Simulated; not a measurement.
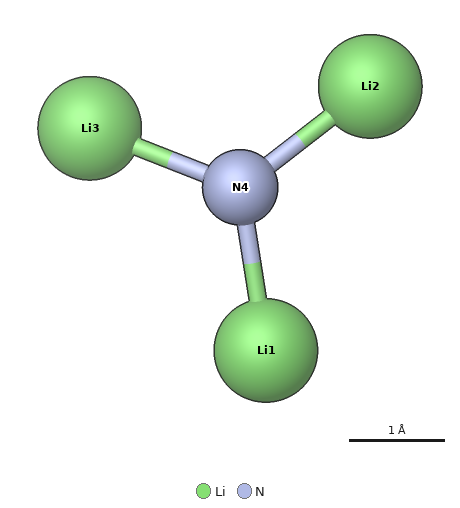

*The input geometry (ball-and-stick view, seen on its broad side; atoms are numbered from 1 in the order of the input). Sticks mark near contacts.*

Bond lengths as drawn: Li–N 1.76 Å.

# Single-point calculation of Li₃N

Li₃N, multiplicity 3, computed with UKS r2SCAN-D4/def2-TZVPD.

The geometry comes from this level: PBE-D4/def2-TZVPD.

## The input
```yaml
crystal:
  periodic: [false, false, false]
  atoms:
    - {symbol: Li, position_ang: [0.057424, -1.664702, 0.459674]}
    - {symbol: Li, position_ang: [-1.057797, 0.502609, -1.270655]}
    - {symbol: Li, position_ang: [0.797157, 1.185896, 0.971780]}
    - {symbol: N, position_ang: [0.203216, -0.023813, -0.160809]}
basis:
  gaussian: {orbitals: def2-TZVPD, initial_orbitals: start.molden}
magnetization: {spin_polarized: true, initial_magnetization: 2}
hamiltonian: {xc: r2scan, dispersion: d4}
scf: {omitted_lower_state_checks: [starts]}
output: {orbitals: {seedname: orbitals}}
```

Run on 4 threads of AMD EPYC 7571, 15 GiB of memory available, shared host.

Launch command:
```bash
dft run in.yaml --threads 4 --pin off --events-out ev --progress --plain --max-ram 3916MiB
```

## The program's output
```
Functional definition: r2SCAN
  name "r2SCAN"
  cite "Furness, Kaplan, Ning, Perdew & Sun, J. Phys. Chem. Lett. 11, 8208 (2020) doi:10.1021/acs.jpclett.0c02405"
  cite "Furness, Kaplan, Ning, Perdew & Sun, J. Phys. Chem. Lett. 11, 9248 (2020) doi:10.1021/acs.jpclett.0c03077"
  parent r2scan
  parameter k0 = 0.174
  parameter k1 = 0.065
  parameter a1 = 4.9479
  exchange = r2scan_x(k0 = k0, k1 = k1, a1 = a1)
  correlation = r2scan_c
these checks for a lower state are left out or cut short: starts
674 factors; their error is unknown
mean field evaluation 1: about -2101.5979 eV, gradient 2.9e0 eV
mean field evaluation 2: about -2101.6253 eV, gradient 4.1e-2 eV
mean field evaluation 4: about -2101.6262 eV, gradient 2.0e-4 eV
mean field evaluation 8: about -2101.6262 eV, gradient 2.6e-5 eV
mean field -2101.62619664 eV, -77.2333381933 hartree, gradient 2.3e-5 eV, S^2 2.004118; 0 other end points of the search recorded, 0 dependent functions left out
reference -2101.62623475 eV, -77.2333395937 hartree; 9, 7 occupied and 79, 81 virtual orbitals, 674 factors
Total energy: -2101.63595573 eV, -77.2336968330 hartree
Checks for a lower state left out: starts
```

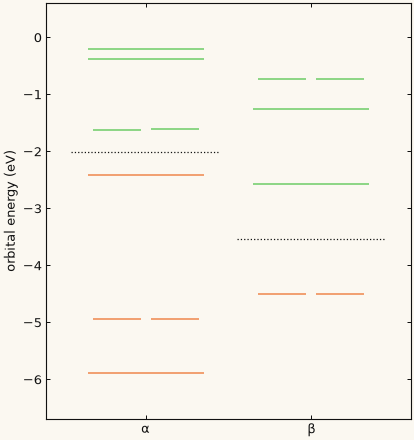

*Orbital energies near the frontier for α and β spins; the dotted line parts filled from empty levels, and levels within 0.02 eV of each other stand side by side.*

α: highest filled −2.41 eV, lowest empty −1.62 eV, 0.79 eV apart; β: highest filled −4.50 eV, lowest empty −2.57 eV, 1.93 eV apart.

## Summary

- outcome: converged
- total energy: −2101.6360 eV
- mean-field energy: −2101.6262 eV
- dispersion energy: −0.0097 eV
- ⟨S²⟩: 2.004
- SCF solution under orbital rotations: stable
- HOMO (either spin): −2.41 eV
- LUMO (either spin): −2.57 eV
- wall time: 6 s (CPU time 21 s)
- peak memory: 0.23 GiB
